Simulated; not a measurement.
**Formation energy and levels of the complex V_Mg-V_O in MgO (Fm-3m)**

Aim: at which Fermi levels does V_Mg-V_O in MgO (Fm-3m) change its charge? The model is a cell of 54 host atoms with 1 Mg and 1 O taken out.

Method: place-levels on r2SCAN runs: charge-transition levels and formation energies with image-charge correction and potential alignment at the atomic sites.

**Measured values to reproduce.**

“Electronic structure of alkaline earth and post-transition metal oxides” (2009, arxiv:0908.1581) quotes from earlier work for MgO, rocksalt (bulk crystal): band gap (literature experimental gap) 7.83 eV [Literature value based on experiment; other listed experimental values range from 7.7 to …].

Report form: the programs' logs are mostly left out.

**1. Set-up**

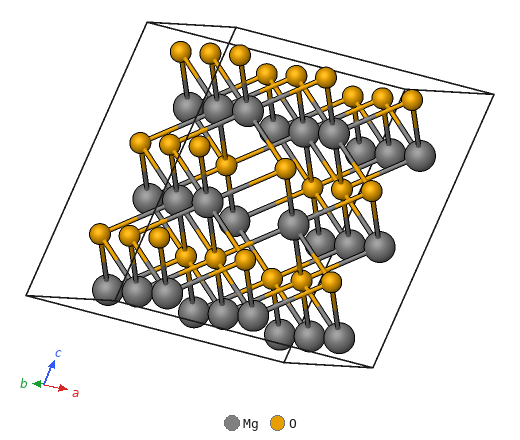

The starting structure, seen from a free direction (magnesium grey, oxygen orange).

The cell holds 52 atoms: 26 Mg and 26 O. Its edges and angles: a = 8.919 Å, b = 8.919 Å, c = 8.919 Å, α = 60.0°, β = 60.0°, γ = 60.0°. It derives from MgO (space group Fm-3m). Nearest the centre at fractional (0.583, 0.583, 0.417): O31 at 2.35 Å, O43 at 2.35 Å, Mg34 at 2.35 Å, Mg32 at 2.35 Å, Mg46 at 2.35 Å, Mg44 at 2.35 Å, O33 at 2.35 Å, O45 at 2.35 Å.

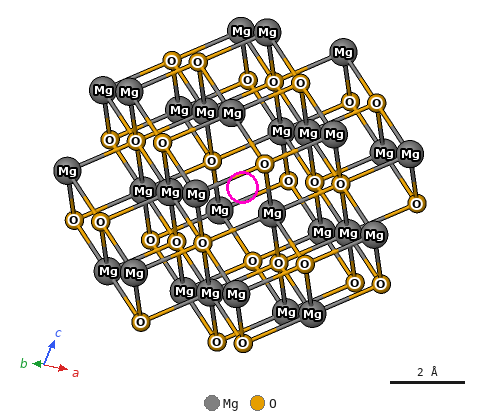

The atoms within 5 Å of the centre. A ring marks the centre wherever it is empty.

Screening for the image-charge correction: ε∞ = 3.23, ε0 = 10.09, from a response run on this crystal (DFPT, PBEsol) at that run's own cell.

The cell's shortest repeat is 8.9 Å.

**2. Charge states**

Levels follow from differences of total energies between charge states, each relaxed by itself.

Each atom starts 0.05 Å or so off its site in a random direction: a symmetric start keeps its symmetry, and would miss off-centre moves and Jahn–Teller distortions. Forces are taken at one point at (¼, ¼, ¼). The cell holds 1 electron more than the neutral one, with a uniform background that keeps it neutral on the whole. The electron count is odd, so at least one spin is unpaired; this run locks the moment at 1 μB.

The sampling was tested on the host first: at the k-points planned (1x1x1 shifted 0.25 0.25 0.25) its energy lies 0.020 eV an atom from the dense-mesh value, under the bound of 0.02 eV set for this test; that bounds the host's error, not the defect's.

One state's input; the others differ in charge, spin, start and seed, and in occupations where the table says so.

The input, qm1_M1.relax/input.yaml:

```yaml
crystal:
  lattice:
    - [0.0, 6.30659265, 6.30659265]
    - [6.30659265, 0.0, 6.30659265]
    - [6.30659265, 6.30659265, 0.0]
  atoms:
    - { symbol: Mg, position: [0.0, 0.0, 0.0] }
    - { symbol: O, position: [0.16666667, 0.16666667, 0.16666667] }
[... 6 atom lines left out ...]
    - { symbol: Mg, position: [0.0, 0.33333333, 0.33333333] }
[... 6 atom lines left out ...]
    - { symbol: O, position: [0.16666667, 0.83333333, 0.5] }
[... 4 atom lines left out ...]
    - { symbol: Mg, position: [0.33333333, 0.0, 0.33333333] }
    - { symbol: O, position: [0.5, 0.16666667, 0.5] }
[... 1 atom line left out ...]
    - { symbol: O, position: [0.5, 0.16666667, 0.83333333] }
[... 1 atom line left out ...]
    - { symbol: O, position: [0.5, 0.5, 0.16666667] }
[... 1 atom line left out ...]
    - { symbol: Mg, position: [0.33333333, 0.33333333, 0.66666667] }
    - { symbol: O, position: [0.5, 0.5, 0.83333333] }
[... 1 atom line left out ...]
    - { symbol: O, position: [0.5, 0.83333333, 0.16666667] }
    - { symbol: Mg, position: [0.33333333, 0.66666667, 0.33333333] }
    - { symbol: O, position: [0.5, 0.83333333, 0.5] }
    - { symbol: Mg, position: [0.33333333, 0.66666667, 0.66666667] }
[... 4 atom lines left out ...]
    - { symbol: O, position: [0.83333333, 0.16666667, 0.5] }
[... 3 atom lines left out ...]
    - { symbol: O, position: [0.83333333, 0.5, 0.16666667] }
    - { symbol: Mg, position: [0.66666667, 0.33333333, 0.33333333] }
    - { symbol: O, position: [0.83333333, 0.5, 0.5] }
    - { symbol: Mg, position: [0.66666667, 0.33333333, 0.66666667] }
[... 1 atom line left out ...]
    - { symbol: Mg, position: [0.66666667, 0.66666667, 0.0] }
    - { symbol: O, position: [0.83333333, 0.83333333, 0.16666667] }
[... 1 atom line left out ...]
    - { symbol: Mg, position: [0.66666667, 0.66666667, 0.66666667] }
    - { symbol: O, position: [0.83333333, 0.83333333, 0.83333333] }
  host:
    repeats: [3, 3, 3]
    atoms:
      - { symbol: Mg, position: [0.0, 0.0, 0.0] }
      - { symbol: O, position: [0.5, 0.5, 0.5] }
total_charge: -1
basis:
  ecutwfc: 500
  xc_grid: 2
hamiltonian:
  xc: r2scan
kpoints:
  mp_grid: { grid: [1, 1, 1], shift: [0.25, 0.25, 0.25] }
magnetization:
  spin_polarized: true
  initial_magnetization: 1
  spin_locking: { lock_magnetization: hard }
scf:
  occupations: { method: fixed }
  max_iter: 80
output:
  forces: true
  charged_corrections:
    epsilon: 3.23
    static_epsilon: 10.09
    defect_position: [0.583333, 0.583333, 0.416667]
relax:
  f_tol: 0.02
  max_steps: 80
  random_displacement: { amplitude: 0.05, seed: 3367 }
checkpoint:
  write: "../qm1_M1.relax.run"
  compress: false
  write_wavefunctions: true
  write_every: 100000
```

Launch:

```bash
> dft run input.yaml --threads 4 --pin off --max-ram 7536MiB --backend cpu --events-out ev --progress --plain --runs-dir out
```

Defect states can disperse in a cell of this size, so the energy is taken again at a 2×2×2 shifted mesh, on the relaxed structure.

The run of this state that the levels use, under r2SCAN:

The input, qm1_M1.point/input.yaml:

```yaml
crystal:
  checkpoint: "../qm1_M1.relax.run"
  host: checkpoint
total_charge: -1
basis:
  ecutwfc: 500
  xc_grid: 2
hamiltonian:
  xc: r2scan
kpoints:
  mp_grid: { grid: [2, 2, 2], shift: [0.5, 0.5, 0.5] }
magnetization:
  spin_polarized: true
  initial_magnetization: 1
  spin_locking: { lock_magnetization: hard }
scf:
  occupations: { method: fermi_dirac, width: 0.01 }
  max_iter: 80
output:
  forces: true
  eigenvalues: true
  charged_corrections:
    epsilon: 3.23
    static_epsilon: 10.09
    defect_position: [0.583333, 0.583333, 0.416667]
  eigenstates: { localisation: true }
  populations: true
  efg: {}
  band_densities: [{ bands: [v1, v1] }, { bands: [c1, c1] }]
  write_density: true
  write_potential: true
  volumetric_format: npy
checkpoint:
  read: "../qm1_M1.relax.run"
  write: "../qm1_M1.point.run"
  compress: false
  write_wavefunctions: false
  write_every: 100000
```

Relaxations under r2SCAN at one point at (¼, ¼, ¼); times on 4 threads of Arm Neoverse V2, shared host:

| charge | moment (μB) | occupations | outcome | steps | largest displacement against the far atoms (Å) | time |
| --- | --- | --- | --- | --- | --- | --- |
| −1 | 1 | fixed | converged | 4 | 0.13 | 1.7 min |
| 0 | 0 | fixed | converged | 5 | 0.19 | 48 s |
| 0 | 2 | fixed | converged | 6 | 0.13 | 4.4 min |
| +1 | 1 | fixed | converged | 7 | 0.19 | 4.4 min |

Single points under r2SCAN at a 2×2×2 shifted mesh; times on 4 threads of Arm Neoverse V2, shared host:

| charge | moment (μB) | occupations | outcome | time |
| --- | --- | --- | --- | --- |
| −1 | 1 | fermi-dirac | converged | 2.1 min |
| 0 | 0 | fermi-dirac | converged | 48 s |
| 0 | 2 | fermi-dirac | converged | 4.1 min |
| +1 | 1 | fermi-dirac | converged | 2.9 min |

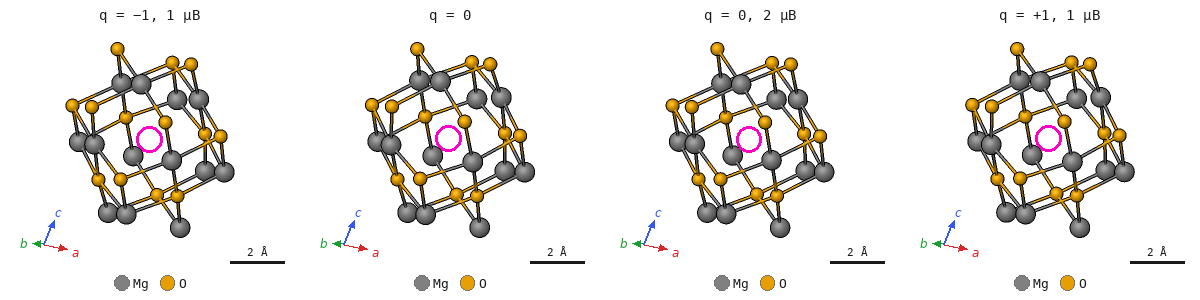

The structures near the centre after relaxation with r2SCAN, by charge. A ring marks the centre wherever it is empty.

Distances (Å) from the ideal centre to the nearest atoms after relaxation with r2SCAN:

| charge | moment (μB) | 1. | 2. | 3. | 4. | 5. | 6. |
| --- | --- | --- | --- | --- | --- | --- | --- |
| −1 | 1 | Mg 2.40 | Mg 2.40 | Mg 2.41 | Mg 2.41 | O 2.45 | O 2.46 |
| 0 | 0 | O 2.45 | O 2.45 | O 2.46 | O 2.46 | Mg 2.49 | Mg 2.50 |
| 0 | 2 | Mg 2.39 | Mg 2.40 | Mg 2.40 | Mg 2.41 | O 2.45 | O 2.45 |
| +1 | 1 | O 2.45 | O 2.45 | O 2.45 | O 2.46 | Mg 2.49 | Mg 2.49 |

**3. Placing the levels, r2SCAN**

A charged cell interacts with its images and the background, and its potential has another zero than the host's. place-levels removes the first by a point-charge model, screened by the static dielectric constant since the ions have relaxed around the charge, and the second by comparing potentials at atoms far from the defect.

The host is a run of the defect-free crystal in the same cutoffs, grids and k-points, so that basis and sampling errors cancel in part in the differences. The host is run in a cell of 2 atoms on a matching mesh. Its band edges are searched through the zone by a band path, so the gap is smaller than, or equal to, that on the mesh. Chemical potentials are energies per atom of Mg (hcp) and O (O2 molecule), run with the same functional and cutoff.

The input, levels.point.yaml:

```yaml
host:
  run: host.point.run
states: [qm1_M1.point.run, q0.point.run, q0_M2.point.run, qp1_M1.point.run]
geometry_from:
  qm1_M1.point.run: qm1_M1.relax.run
  q0.point.run: q0.relax.run
  q0_M2.point.run: q0_M2.relax.run
  qp1_M1.point.run: qp1_M1.relax.run
chemical_potentials:
  Mg:
    energy: -1926.408907
    dataset: "<sha256 of the dataset>"
  O:
    energy: -565.983079
    dataset: "<sha256 of the dataset>"
epsilon: 3.23
static_epsilon: 10.09
vertical:
  - { from: qm1_M1.point.run, to: qm1_M1.point_neutral.run }
  - { from: qp1_M1.point.run, to: qp1_M1.point_neutral.run }
```

Launch:

```bash
> dft place-levels levels.point.yaml -- --threads 4 --pin off --max-ram 7536MiB
```

Elapsed: 0.33 s, on 4 threads of Arm Neoverse V2, shared host.

Under r2SCAN the gap is 5.68 eV, (+1/0) -0.01 (outside the gap) (with band filling), (0/−1) 3.03 eV.

Levels between the charges placed, in eV above the valence top:

|  | gap (eV) | (+1/0) | (0/−1) |
| --- | --- | --- | --- |
| r2SCAN | 5.68 | -0.01 | 3.03 |

Corrections by state:

| charge | moment (μB) | image terms and alignment (eV) | band filling (eV) | ε used | over the lowest of its charge, as the program ranks them, band filling apart (eV) |
| --- | --- | --- | --- | --- | --- |
| +1 | 1.0 | -0.321 | -0.032 | 10.09 | 0.000 |
| 0 | 0.0 | 0.000 | - | - | 0.000 |
| −1 | 1.0 | 0.757 | - | 10.09 | 0.000 |
| 0 | 2.0 | 0.000 | - | - | 2.665 |

The charged structures listed were also run neutral, and place-levels reads from each pair, by the potential or the spins, how wide the charge is by which they differ; that can be the carrier of either run.

| charge | rms radius (Å) | spread where it is widest against the cell (Å) | wide from (Å) | reading |
| --- | --- | --- | --- | --- |
| +1 | 2.6 | 1.71 | 1.26 | wide |
| −1 | 1.0 | 0.59 | 1.26 | narrow |

The neutral runs of these pairs need not share the spin of the lowest neutral state, and very wide values only mean spread over the cell.

From the program's caveats on the states, each cut to its opening words:

- charge +1 (1 μB): it parts from the run at its places by a charge that spreads by about 1.7 Å along one vector (1.3 Å or more is wide), by its potential at epsilon 3.23, taken [...]
- charge +1 (1 μB): a band-filling correction moves a carrier to the host's band edge, which changes its energy by -0.032 eV
- charge +1 (1 μB), 0, −1 (1 μB), 0 (2 μB): its alignment with the host at atomic sites is doubtful: the cell is too small to show whether the defect's potential has decayed: take a larger one
- charge +1 (1 μB): the host's ions (past the first shell or, of a walk that freed a part, those that it held) aren't shown at rest: they stand up to 0.151 Å off their sites, 0.98 [...]
- charge +1 (1 μB): the far atoms show a dipole or second moment of the defect's charge, for which the correction takes or leaves out 2.586 eV: further moments aren't read, and [...]
- charge +1 (1 μB), −1 (1 μB), 0 (2 μB): flagged: stability check not made
- charge 0: the far atoms show a dipole or second moment of the defect's charge, for which the correction takes or leaves out 5.335 eV: further moments aren't read, and [...]
- charge −1 (1 μB): the far atoms show a dipole or second moment of the defect's charge, for which the correction takes or leaves out 2.848 eV: further moments aren't read, and [...]
- charge 0 (2 μB): the far atoms show a dipole or second moment of the defect's charge, for which the correction takes or leaves out 1.138 eV: further moments aren't read, and [...]
- charge 0 (2 μB): its moments are held at its close (magnetization.spin_locking), by a field of 1.210 eV a Bohr magneton, and its energy and levels are of the state that this [...]

The host's formation energy from the elements is -2.971 eV per atom; it sets how far the chemical potentials can move.

Limit set by the element alone; other compounds of these elements are not counted. Chemical potentials from the elements' reference states: Mg 0.00 eV, O -5.94 eV. Formation energy by charge state (Mg-rich; gap 5.68 eV):

| charge | at valence top (eV) | at conduction bottom (eV) | correction included (eV) |
| --- | --- | --- | --- |
| +1 | 4.22 | 9.90 | -0.35 |
| 0 | 4.21 | 4.21 | 0.00 |
| −1 | 7.24 | 1.56 | 0.76 |

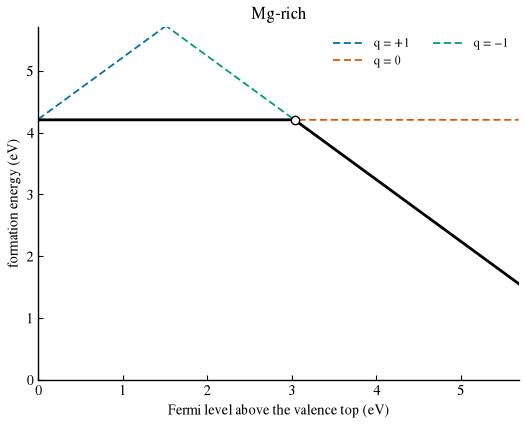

Formation energy against Fermi level; the thick line follows the lowest charge state and circles mark the transition levels.

Limit set by the element alone; other compounds of these elements are not counted. Chemical potentials from the elements' reference states: O 0.00 eV, Mg -5.94 eV. Formation energy by charge state (O-rich; gap 5.68 eV):

| charge | at valence top (eV) | at conduction bottom (eV) | correction included (eV) |
| --- | --- | --- | --- |
| +1 | 4.22 | 9.90 | -0.35 |
| 0 | 4.21 | 4.21 | 0.00 |
| −1 | 7.24 | 1.56 | 0.76 |

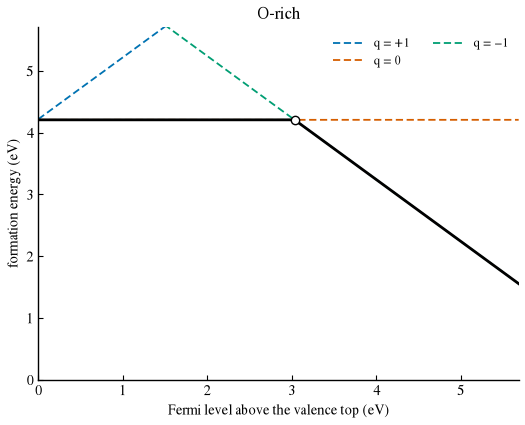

Formation energy against Fermi level; the thick line follows the lowest charge state and circles mark the transition levels.

Charge transition levels, in eV, zero at the valence-band top of the host:

|  | conduction bottom | valence top |
| --- | --- | --- |
| V_Mg-V_O | 5.68 | 0.00 |

|  | level | energy (eV) |
| --- | --- | --- |
| V_Mg-V_O | (+1/0) | -0.01 |
| V_Mg-V_O | (0/−1) | 3.03 |

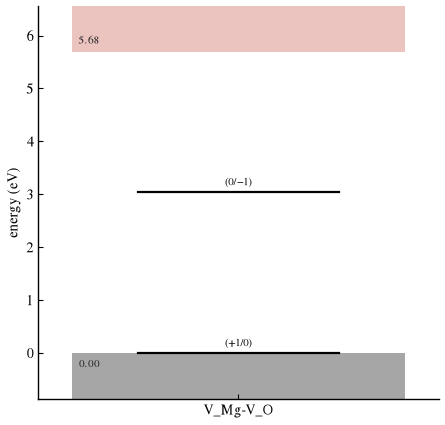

Charge transition levels. Shaded: valence and conduction bands.

**4. The same at the relaxations' own k-points**

The relaxations' own energies give the levels at their sampling, for comparison.

The input, levels.relax_mesh.yaml:

```yaml
host:
  run: host.relax.run
states: [qm1_M1.relax.run, q0.relax.run, q0_M2.relax.run, qp1_M1.relax.run]
chemical_potentials:
  Mg:
    energy: -1926.408907
    dataset: "<sha256 of the dataset>"
  O:
    energy: -565.983079
    dataset: "<sha256 of the dataset>"
```

Launch:

```bash
> dft place-levels levels.relax_mesh.yaml -- --threads 4 --pin off --max-ram 7536MiB
```

Run time: 0.12 s. Hardware: 4 threads.

Levels between neighbouring charges, in eV above the valence top:

|  | gap (eV) | (+1/0) | (0/−1) |
| --- | --- | --- | --- |
| one point at (¼, ¼, ¼) | 5.67 | 0.00 | 2.84 |
| a 2×2×2 shifted mesh | 5.68 | -0.01 | 3.03 |

Going from one point at (¼, ¼, ¼) to a 2×2×2 shifted mesh moves the levels that carry no band-filling term by up to 0.19 eV and formation energies against the elements by up to 0.28 eV; band-filling terms, which differ between samplings, are in these energies.

**5. Placing the levels, PBEsol**

PBEsol on the same structure is run to see how far the result rests on the functional, though not on the errors that semilocal functionals share; the sampling changes too, to one point at (¼, ¼, ¼), so differences hold both changes.

The input, qm1_M1.pbesol/input.yaml:

```yaml
crystal:
  checkpoint: "../qm1_M1.relax.run"
  host: checkpoint
total_charge: -1
basis:
  ecutwfc: 420
  xc_grid: 2
hamiltonian:
  xc: pbesol
kpoints:
  mp_grid: { grid: [1, 1, 1], shift: [0.25, 0.25, 0.25] }
magnetization:
  spin_polarized: true
  initial_magnetization: 1
  spin_locking: { lock_magnetization: hard }
scf:
  occupations: { method: fermi_dirac, width: 0.01 }
  max_iter: 80
output:
  forces: true
  eigenvalues: true
  charged_corrections:
    epsilon: 3.23
    static_epsilon: 10.09
    defect_position: [0.583333, 0.583333, 0.416667]
  eigenstates: { localisation: true }
  populations: true
  efg: {}
checkpoint:
  write: "../qm1_M1.pbesol.run"
  compress: false
  write_wavefunctions: false
  write_every: 100000
```

Wall time 25 s (4 threads); peak memory 1.7 GiB; 94 s of CPU time.

The input, levels.pbesol.yaml:

```yaml
host:
  run: host.pbesol.run
states: [qm1_M1.pbesol.run, q0.pbesol.run, q0_M2.pbesol.run, qp1_M1.pbesol.run]
geometry_from:
  qm1_M1.pbesol.run: qm1_M1.relax.run
  q0.pbesol.run: q0.relax.run
  q0_M2.pbesol.run: q0_M2.relax.run
  qp1_M1.pbesol.run: qp1_M1.relax.run
chemical_potentials:
  Mg:
    energy: -1912.053531
    dataset: "<sha256 of the dataset>"
  O:
    energy: -558.282649
    dataset: "<sha256 of the dataset>"
```

Launch:

```bash
> dft place-levels levels.pbesol.yaml -- --threads 4 --pin off --max-ram 7536MiB
```

Wall time 0.21 s (4 threads).

Under PBEsol the gap is 4.66 eV, (+1/0) 0.00 (with band filling), (0/−1) 2.57 eV.

**6. A changed set-up**

In this try the input is made faulty on purpose, to show what that does.

Another version of the file is tried.

levels.try0.yaml is levels.point.yaml with these lines changed:

```diff
-  Mg:
-    energy: -1926.408907
-    dataset: "<sha256 of the dataset>"
-  O:
-    energy: -565.983079
-    dataset: "<sha256 of the dataset>"
+  Mg: -1926.408907
+  O: -565.983079
```

Launch:

```bash
> dft place-levels levels.try0.yaml -- --threads 4 --pin off --max-ram 7536MiB
```

Wall time 0.01 s (4 threads of Arm Neoverse V2, shared host).

The change: chemical potentials as bare numbers.

No levels were formed: the file was rejected.

**7. The ladder**

Levels between neighbouring charges, in eV above each run's own valence top:

|  | gap (eV) | (+1/0) | (0/−1) | CPU time a state at this stage (restarts are quicker than cold starts) |
| --- | --- | --- | --- | --- |
| r2SCAN, 2×2×2 shifted mesh | 5.68 | -0.01 | 3.03 | 9.6 min |
| PBEsol on r2SCAN structures, (¼, ¼, ¼) | 4.66 | 0.00 | 2.57 | 98 s |

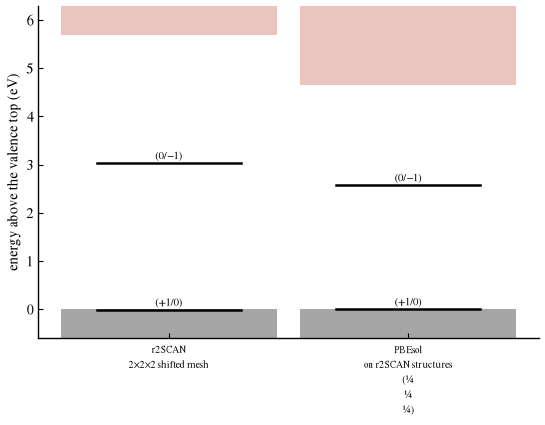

Levels between stable charges at each rung, each against its own band edges (shaded).

**8. Outcome**

```yaml
gap_of_the_host: 5.68 eV (r2SCAN)
level_plus_1_over_0: 0.01 eV below the valence top (-0.04 eV above the valence top without the band-filling term)
level_0_minus_1: 3.03 eV above the valence top
lowest_of_the_charges_placed_just_above_the_valence_top_0p02_ev: 0
lowest_of_the_charges_placed_just_below_the_conduction_bottom_0p02_ev: −1
lowest_formation_energy_at_mid_gap_of_the_charges_run_mg_rich: 4.21 eV
lowest_formation_energy_at_mid_gap_of_the_charges_run_o_rich: 4.21 eV
```

**Reading.** Of the charges placed (−1, 0 and +1), the lowest changes at 3.03 eV (0/−1) above the valence top, in a gap of 5.68 eV. Charges below −1 were not placed, so these runs say nothing of levels that involve them. States placed: +1 at 1 μB; 0 at 0 μB and 2 μB; −1 at 1 μB. Other spin states or structures, where not listed, weren't placed. The program finds carriers beyond a band edge of the host and adds a band-filling term at charge +1 (-0.03 eV); steps to such a charge show no bound level, and a defect level inside a band would be read the same way. Going from one point at (¼, ¼, ¼) to a 2×2×2 shifted mesh moves the levels that carry no band-filling term by up to 0.19 eV and formation energies against the elements by up to 0.28 eV; band-filling terms, which differ between samplings, are in these energies. The program doubts the alignment of potentials for at least one state, a sign that the cell is small. What this leaves open: the images are only 8.9 Å apart; r2SCAN makes the gap too small and tends to spread out bound carriers; where a gas molecule sets a chemical potential or the host's formation energy, its binding is uncorrected; force components of up to 0.19 eV/Å remain in a run at the final settings.

Comparison with the measured values:

```
                             quantity  measured           PBEsol           r2SCAN
band gap (least gap of the host) (eV)      7.83  4.66 (-3.17 eV)  5.68 (-2.15 eV)
```

Measured values from arxiv:0908.1581 (2009).

**Verdict.** For the band gap, of the levels listed nearest comes r2SCAN (-2.15 eV, a clear miss) and farthest PBEsol (-3.17 eV, a clear miss). Local and semilocal functionals usually give gaps below the measured ones. Zero-point and thermal motion shift the measured gap.

[Logs are printed without paths, hosts, clocks, repeated set-up lines and the standing remarks that a program may print on its own settings, such as how far it seeks lower states.]

[Hosts, paths, dates, database ids (printed as entryN), source tags and the programs' standing remarks are cut or masked in the printed files.]

[Where a table of states has a column of steps, it counts the stored structures, which are thinned; the runs took as many ionic steps or more.]

[A defect's name tells the site on which it was built; relaxed atoms can leave that site.]

[For some hosts the program warned that the k-mesh of the response run may be too coarse for force constants and the static dielectric constant; such warnings are not shown here.]
